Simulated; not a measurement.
# Run report: CsCo2S2, single-point calculation

CsCo2S2 (5 atoms in the cell), computed with DFT LDA, scalar-relativistic, plane waves, PAW, spin-polarised.

The structure derives from a Materials Project entry. Figures and captions count atoms from 1; the log counts them from 0 in places.

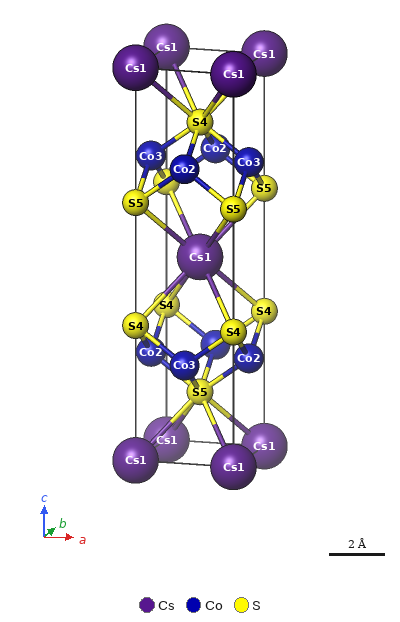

Figure 1. The input geometry (ball-and-stick view of the cell 2 times as large as that of the calculation, set on its symmetry axes, seen slightly off an axis; atoms are numbered from 1 in the order of the input).

## Input
```yaml
crystal:
  lattice:
    - [0.0, -3.7657488338, 0.0]
    - [3.7657488338, 0.0, 0.0]
    - [-1.8828744169, 1.8828744169, 7.3679823792]
  atoms:
    - { symbol: Cs, position: [0.0, 0.0, 0.0], spin: 0.02 }
    - { symbol: Co, position: [0.75, 0.25, 0.5], spin: 1.82 }
    - { symbol: Co, position: [0.25, 0.75, 0.5], spin: 1.82 }
    - { symbol: S, position: [0.34345614, 0.34345614, 0.68691228], spin: 0.14 }
    - { symbol: S, position: [0.65654386, 0.65654386, 0.31308772], spin: 0.14 }
magnetization:
  spin_polarized: true
basis:
  ecutwfc: 420
  fft_grid_basis: typed
kpoints:
  mp_grid: { grid: [8, 8, 8] }
hamiltonian:
  xc: lda
  pseudopotentials: { kind: paw }
scf:
  occupations: { method: gaussian, width: 0.05 }
output:
  forces: true
  stress: true
  eigenvalues: true
  bader: true
  write_density: true
  volumetric_format: npy
  populations: true
```

Launched with:
```bash
dft run input.yaml --threads 2 --pin off --max-ram 4096MiB --backend cpu --events-out ev --progress --plain --runs-dir out
```

## Log
```
Engine: dft, aarch64-unknown-linux-gnu
Pseudopotentials: kind: paw
Pseudopotential: Cs, paw, valence charge 9, recommended cutoff 420 eV (normal), Cs.paw
Pseudopotential: Co, paw, valence charge 17, recommended cutoff 420 eV (normal), Co.paw
Pseudopotential: S, paw, valence charge 6, recommended cutoff 420 eV (normal), S.paw
Functional definition: SPW92
  exchange = slater_x
  correlation = pw_c
Crystal: 5 atoms, lattice volume = 104.484 Å³
Basis set: ecut = 420 eV, 2005 PW (Γ)
Bands: 36, of which v1, the nominal top of the filled ones, is band 28 counted from 1 (27 counted from 0)
Symmetry: 16 space group operations
Space group: I4/mmm (ITA 139), of the structure as read, at distance tolerance 4.7e-5 Å
Magnetic group: BNS 139.531 (UNI 1191), of the structure as read, at distance tolerance 4.7e-5 Å
k-points: 59 of 512
Non-local potential: Cs, projectors of the file, l = 0: 3, l = 1: 2, l = 2: 2, l = 3: 2
Non-local potential: Co, projectors of the file, l = 0: 3, l = 1: 2, l = 2: 3, l = 3: 1
Non-local potential: S, projectors of the file, l = 0: 2, l = 1: 2, l = 2: 2
PAW form: soft (Blöchl's): semilocal exchange-correlation on the pseudo side does not see the compensation charge
PAW frozen core: Cs, regenerated for the run's functional, and the local potential with it (the file was generated under x = pbe(κ = 0.804, μ = 0.2195149727645171), c = pbe(β = 0.06672455060314922))
PAW frozen core: Co, regenerated for the run's functional, and the local potential with it (the file was generated under x = pbe(κ = 0.804, μ = 0.2195149727645171), c = pbe(β = 0.06672455060314922))
PAW frozen core: S, regenerated for the run's functional, and the local potential with it (the file was generated under x = pbe(κ = 0.804, μ = 0.2195149727645171), c = pbe(β = 0.06672455060314922))
PAW one-centre angular grid: Cs, 194 points (default); XC on 64 Gauss nodes
PAW one-centre angular grid: Co, 590 points (default); XC on 64 Gauss nodes
PAW one-centre angular grid: S, 110 points (default); XC on 64 Gauss nodes
Initial density: superposition of atomic densities (chi_scale 0.1, normalization cell, long waves kept (reshape's long-wave potential 0.11 eV rms))
Starting moments: Σ|m| = 3.94 μB on 5 of 5 sites
Initial wavefunctions: pseudopotential atomic-orbital guess
Functional: x = slater, c = lda
SCF iter   1: F=—  HF=-17370.805273 eV  |F-HF|=—  |Δ(HF+E_count)|=         —  Δρ=4.28e-2 (↑2.30e-2 ↓4.28e-2)  dr2=5.74e0  dr2_m=7.62e-1  M=4.431 μB ∫|m|=4.480 μB  β_m=0.30  ethr=3.10e-3  ⟨swp⟩=7.4  Hψ=18479  notcnv=0
Mixer restart at iter 1: flushing history
preconditioner: auto → Kerker (q_TF=auto, 2.452 Å⁻¹)  [metal: Δε(μ)=0.009 eV  Ē_g=7.859 eV  σ=0.050 eV  W_gap=0.10  n_scr=24 (ndim 8)  ℏωp=22.1 eV  f_vac=0.000  D(μ)=4.51/eV (n_scr^D=42)]
spin=Collinear: Kerker preconditioning applied to the charge; magnetization (m = ρ↑ − ρ↓) channel mixes plain (no charge-response kernel on spin).
SCF iter   2: F=—  HF=-17370.806501 eV  |F-HF|=—  |Δ(HF+E_count)|=   1.23e-3  Δρ=2.07e-2 (↑2.07e-2 ↓1.81e-2)  dr2=2.46e0  dr2_m=2.17e-1  M=4.280 μB ∫|m|=4.330 μB  β_m=0.47  ethr=3.10e-3  ⟨swp⟩=2.0  Hψ=5753  notcnv=0  defer=246
SCF iter   3: F=—  HF=-17372.212831 eV  |F-HF|=—  |Δ(HF+E_count)|=    1.41e0  Δρ=2.05e-2 (↑2.05e-2 ↓1.57e-2)  dr2=5.26e-1  dr2_m=2.75e-1  M=3.531 μB ∫|m|=3.604 μB  β_m=0.48  ethr=3.10e-3  ⟨swp⟩=2.0  Hψ=6330  notcnv=0  defer=315
SCF iter   4: F=—  HF=-17372.261371 eV  |F-HF|=—  |Δ(HF+E_count)|=   4.85e-2  Δρ=2.15e-2 (↑1.30e-2 ↓2.15e-2)  dr2=3.81e-1  dr2_m=2.61e-1  M=3.338 μB ∫|m|=3.406 μB  β_m=0.13  ethr=9.56e-4  ⟨swp⟩=2.1  Hψ=5841  notcnv=0  defer=345
SCF iter   5: F=—  HF=-17372.276486 eV  |F-HF|=—  |Δ(HF+E_count)|=   1.51e-2  Δρ=7.47e-3 (↑6.92e-3 ↓7.47e-3)  dr2=2.45e-1  dr2_m=3.43e-2  M=3.244 μB ∫|m|=3.303 μB  β_m=0.46  ethr=6.93e-4  ⟨swp⟩=2.0  Hψ=5249  notcnv=0  defer=349
SCF iter   6: F=—  HF=-17372.419960 eV  |F-HF|=—  |Δ(HF+E_count)|=   1.43e-1  Δρ=9.05e-3 (↑5.43e-3 ↓9.05e-3)  dr2=2.70e-2  dr2_m=4.85e-2  M=2.976 μB ∫|m|=3.023 μB  β_m=0.73  ethr=4.45e-4  ⟨swp⟩=2.7  Hψ=7385  notcnv=0  defer=354
SCF iter   7: F=—  HF=-17372.421836 eV  |F-HF|=—  |Δ(HF+E_count)|=   1.88e-3  Δρ=6.05e-3 (↑3.34e-3 ↓6.05e-3)  dr2=1.68e-2  dr2_m=2.02e-2  M=3.056 μB ∫|m|=3.107 μB  β_m=0.86  ethr=4.91e-5  ⟨swp⟩=1.5  Hψ=4816  notcnv=0  defer=339
SCF iter   8: F=—  HF=-17372.422764 eV  |F-HF|=—  |Δ(HF+E_count)|=   9.28e-4  Δρ=1.43e-3 (↑3.26e-4 ↓1.43e-3)  dr2=6.12e-3  dr2_m=4.38e-4  M=3.135 μB ∫|m|=3.190 μB  β_m=0.93  ethr=3.05e-5  ⟨swp⟩=2.0  Hψ=5599  notcnv=0  defer=339
SCF iter   9: F=—  HF=-17372.422741 eV  |F-HF|=—  |Δ(HF+E_count)|=   2.32e-5  Δρ=8.97e-4 (↑2.05e-4 ↓8.97e-4)  dr2=2.59e-3  dr2_m=1.77e-4  M=3.131 μB ∫|m|=3.185 μB  β_m=0.97  ethr=1.11e-5  ⟨swp⟩=1.0  Hψ=4248  notcnv=0  defer=342
SCF iter  10: F=—  HF=-17372.422467 eV  |F-HF|=—  |Δ(HF+E_count)|=   2.73e-4  Δρ=9.71e-4 (↑5.54e-4 ↓9.71e-4)  dr2=5.38e-4  dr2_m=5.47e-4  M=3.113 μB ∫|m|=3.167 μB  β_m=0.98  ethr=4.72e-6  ⟨swp⟩=1.1  Hψ=4257  notcnv=0  defer=343
SCF iter  11: F=—  HF=-17372.422391 eV  |F-HF|=—  |Δ(HF+E_count)|=   7.67e-5  Δρ=1.41e-4 (↑2.50e-5 ↓1.41e-4)  dr2=1.15e-5  dr2_m=5.02e-6  M=3.120 μB ∫|m|=3.174 μB  β_m=0.99  ethr=9.78e-7  ⟨swp⟩=2.0  Hψ=5411  notcnv=0  defer=344
SCF iter  12: F=—  HF=-17372.422392 eV  |F-HF|=—  |Δ(HF+E_count)|=   1.24e-6  Δρ=6.47e-5 (↑2.34e-5 ↓6.47e-5)  dr2=4.56e-6  dr2_m=1.69e-6  M=3.119 μB ∫|m|=3.173 μB  β_m=1.00  ethr=2.09e-8  ⟨swp⟩=2.1  Hψ=6014  notcnv=0  defer=344
SCF iter  13: F=—  HF=-17372.422391 eV  |F-HF|=—  |Δ(HF+E_count)|=   6.57e-7  Δρ=1.18e-5 (↑1.18e-5 ↓8.41e-6)  dr2=1.31e-7  dr2_m=7.54e-8  M=3.119 μB ∫|m|=3.173 μB  β_m=1.00  ethr=8.30e-9  ⟨swp⟩=2.1  Hψ=5322  notcnv=0  defer=344
SCF iter  14: F=-17372.422391 eV  HF=-17372.422391 eV  |F-HF|=8.41e-8  |Δ(HF+E_count)|=   8.31e-9  Δρ=5.75e-6 (↑5.75e-6 ↓5.33e-6)  dr2=8.39e-8  dr2_m=2.87e-9  M=3.119 μB ∫|m|=3.173 μB  ethr=1.82e-10  ⟨swp⟩=9.3  Hψ=21034  notcnv=0
SCF 1 converged in 14 iterations: F = -17372.422391 eV  dr2 = 8.39e-8
  greatest PAW one-centre occupation: 1.003 electrons in one spin orbital (limit 2), on the Co atom at site 2 (counted from 0), in its partial waves of l = 1
```

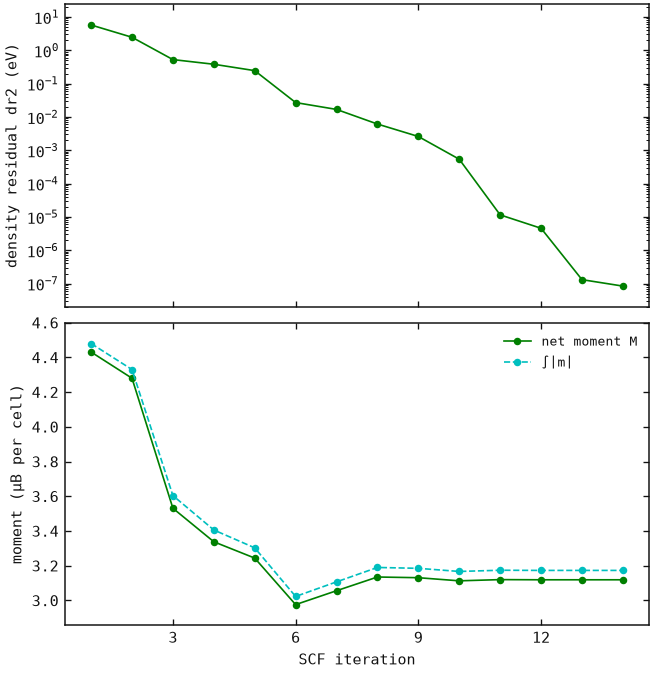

Figure 2. Convergence of the self-consistent field: density residual dr2 and magnetic moment against the SCF iteration. The residual falls at every step. The net moment goes from 4.4 to 3.1 μB per cell.

```
SCF converged after 14 iterations
Magnetization: 3.1190 μB (29.0595 up, 25.9405 down)
Absolute magnetization: 3.1731 μB (∫|ρ↑−ρ↓|, with the PAW one-centre terms)
Spin contamination: 0.0303 ħ² per cell (⟨S²⟩ above its minimum at these occupations)
Per-site moments (μB) at R_I (Å): [(0.018550354052872968, 1.453257628201593), (1.3646184688937713, 0.9622665154238277), (1.3646184688937706, 0.9622665154238277), (0.08858780504768955, 0.9622665154238279), (0.0885878050476894, 0.9622665154238277)]
Free energy (F): -17372.422391 eV
Harris-Foulkes:  -17372.422391 eV  (|F-HF|=8.41e-8)
Internal energy: -17372.417553 eV  (E = F + TS)
E sigma→0 (E₀):  -17372.419972 eV
Entropy (-TS):   -0.004839 eV (-0.968 meV/atom)
Fermi energy:    9.314032 eV
--- Per-component energies (eV) ---
  E_band       = -782.115971
  E_kinetic    = 1258.232472
  E_local      = -11598.560597  (includes V_loc(G=0)·N_el)
  E_nonlocal   = 1022.417598
  E_hartree    = 5132.056805
  E_xc         = -677.475288
  E_vxc        = -707.406936  (∫ρ·V_xc dr)
  E_paw        = -8950.791268  (= ΣΔE_a)
  E_vpaw       = -1020.945930  (= ΣTr[D̂ρ^β])
  E_aug_tail   = 0.000060  (compensation charges beyond the density's cutoff)
  E_ewald      = -3559.710787
  E_core_change = 1.413453  (= ΣΔE_core)
  E_smearing   = -0.004839  (= −TS)
  E_closure    = -0.000000  (closes the sum)
  Σ components = -17372.422391   (vs F -17372.422391, Δ=0.00e0)
--- Forces (eV/Å), atoms counted from 1 ---
  atom   1  Cs     0.00000000     0.00000000     0.00000000
  atom   2  Co     0.00000000     0.00000000    -0.00000000
  atom   3  Co     0.00000000     0.00000000     0.00000000
  atom   4  S      0.00000000     0.00000000    -2.01477910
  atom   5  S      0.00000000     0.00000000     2.01477910
  max |Σ_I F_I| component: 3.16e-30 eV/Å
--- Stress (GPa, compression-positive) ---
       -9.969819       0.000000       0.000000
        0.000000      -9.969819       0.000000
        0.000000       0.000000     -12.427700
  P = ⅓ Tr σ = -10.7891 GPa (-107.891 kbar)
--- Band table (eV; the first three rows and the last of 118) ---
  k-point 0 ↑: bands = ["-85.4359", "-85.4202", "-49.2226", "-49.2226", "-49.1445", "-49.1445", "-49.0184", "-49.0013", "-13.2337", "-4.8522", "-4.1949", "0.1497", "0.7342", "0.7342", "3.4727", "4.6104", "4.8389", "4.8389", "5.5309", "5.5309", "6.0281", "7.5513", "7.6883", "8.1337", "8.3280", "8.3280", "8.7228", "8.9975", "9.9591", "9.9591", "10.9784", "11.3847", "12.1322", "13.3786", "14.0131", "15.0617"]
  k-point 1 ↑: bands = ["-85.4359", "-85.4202", "-49.2226", "-49.2226", "-49.1445", "-49.1445", "-49.0184", "-49.0013", "-13.2336", "-4.8704", "-4.1718", "0.1399", "0.7344", "0.7344", "3.5149", "4.5658", "4.8284", "4.8284", "5.5438", "5.5438", "6.0281", "7.5705", "7.6857", "8.1338", "8.3344", "8.3344", "8.7228", "8.8717", "9.9412", "9.9412", "11.1593", "11.4021", "12.1162", "13.4043", "14.0387", "15.1256"]
  k-point 2 ↑: bands = ["-85.4359", "-85.4202", "-49.2226", "-49.2226", "-49.1445", "-49.1445", "-49.0184", "-49.0013", "-13.2335", "-4.9101", "-4.1199", "0.1163", "0.7349", "0.7349", "3.6336", "4.4416", "4.8045", "4.8045", "5.5735", "5.5735", "6.0281", "7.6283", "7.6792", "8.1339", "8.3505", "8.3505", "8.6017", "8.7227", "9.8977", "9.8977", "11.4449", "11.5939", "12.0854", "13.3922", "14.1155", "15.3101"]
  k-point 58 ↓: bands = ["-83.8622", "-83.8622", "-47.6533", "-47.6533", "-47.6212", "-47.6212", "-47.5514", "-47.5514", "-12.8502", "-3.6884", "-3.6636", "-0.6528", "-0.6528", "0.4758", "3.5874", "3.5874", "5.2593", "5.2593", "5.2616", "5.7244", "7.7050", "7.8058", "7.8058", "7.8474", "8.9475", "8.9475", "9.1521", "9.1521", "10.2155", "10.2155", "11.7588", "13.2750", "13.4026", "13.4026", "14.9509", "16.2674"]
--- Löwdin populations: 5 sites ---
  site symbol       q [e]    m [muB]
     0     Cs      8.2189     0.0111
     1     Co     16.4894     1.3487
     2     Co     16.4894     1.3487
     3      S      6.5404     0.2130
     4      S      6.5404     0.2130
  spilling = 0.013116 (of n_electrons = 55.000000)
--- Bader charges: 5 sites ---
  site symbol  charge [e]  shift [e]    m [muB]
     0     Cs      0.7359     0.0000     0.0392
     1     Co      0.4473     0.0070     1.3930
     2     Co      0.4473     0.0070     1.3930
     3      S     -0.8152     0.0070     0.1470
     4      S     -0.8152     0.0070     0.1470
  estimated error of the sums over rays = 3.6e-4 e
```

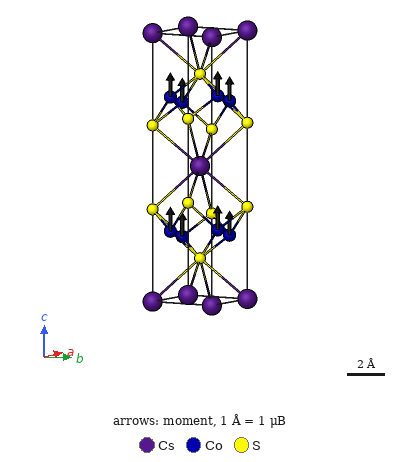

Figure 3. Magnetic moments of the sites as black arrows (ball-and-stick view of the cell 2 times as large as that of the calculation, set on its symmetry axes, seen at an oblique angle); small moments hardly show. The run is collinear, so the axis drawn is arbitrary. Site moments: Co2, Co3 (1.36 μB); S4, S5 (0.09 μB). They are counted near the atoms and needn't add up to the moment of the cell. Atoms are counted from 1 in the order of the input.

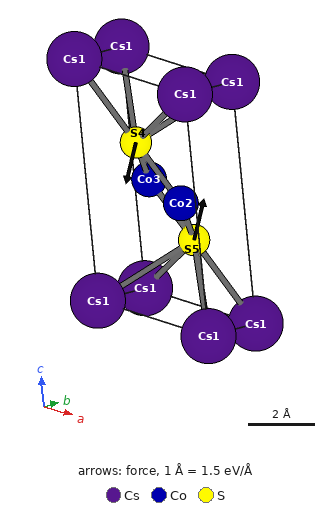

Figure 4. Forces on the atoms as black arrows (ball-and-stick view of the cell of the calculation, seen slightly off an axis; atoms are numbered from 1 in the order of the input). The largest act on S4, S5 (2.01 eV/Å). The geometry is not a stationary point of this energy.

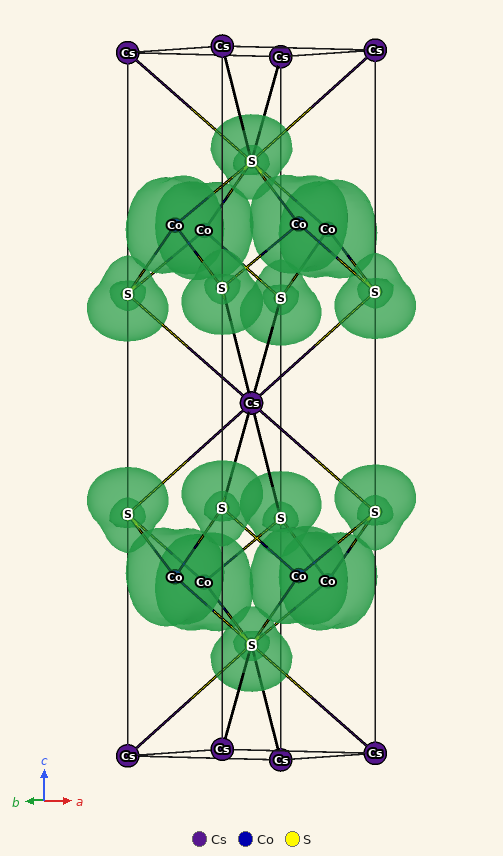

Figure 5. Isosurfaces of the magnetisation density (up minus down) at +0.02 (green) and −0.02 e/Å³ (red), seen at an oblique angle. Sticks mark near contacts. The outline is the cell set on symmetry axes. The cell of the calculation (5 atoms) carries 3.1 μB net. Only one sign reaches the isovalue. Core electrons are frozen (PAW), so the fields are smoothed inside the atomic spheres.

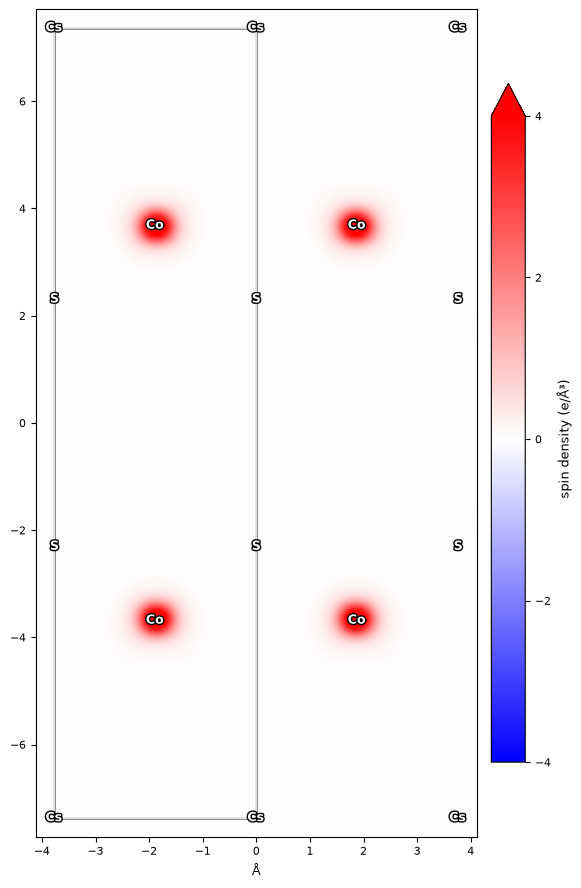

Figure 6. Spin density on the (010) plane of the conventional cell. Atoms in the plane: Cs, Co and S. The cell of the calculation (5 atoms) carries 3.1 μB net.

## Summary

- outcome: converged
- space group (tolerance 0.01 Å): I4/mmm (139)
- electrons treated: 55
- free energy: −17372.4224 eV
- Fermi energy: 9.314 eV
- gap on the k-point mesh: none (metallic)
- net moment of the cell: 3.12 μB
- integrated absolute moment: 3.17 μB
- pressure: −10.79 GPa
- largest force (length of the vector): 2.015 eV/Å
- hardware: 2 threads of Arm Neoverse N1, 98 GiB of memory available, shared host
- wall time: 74 s (CPU time 2.4 min)
- peak memory: 0.59 GiB

## Notes

The cell is under a tension of 10.8 GPa at this level, so it is not at its equilibrium volume.
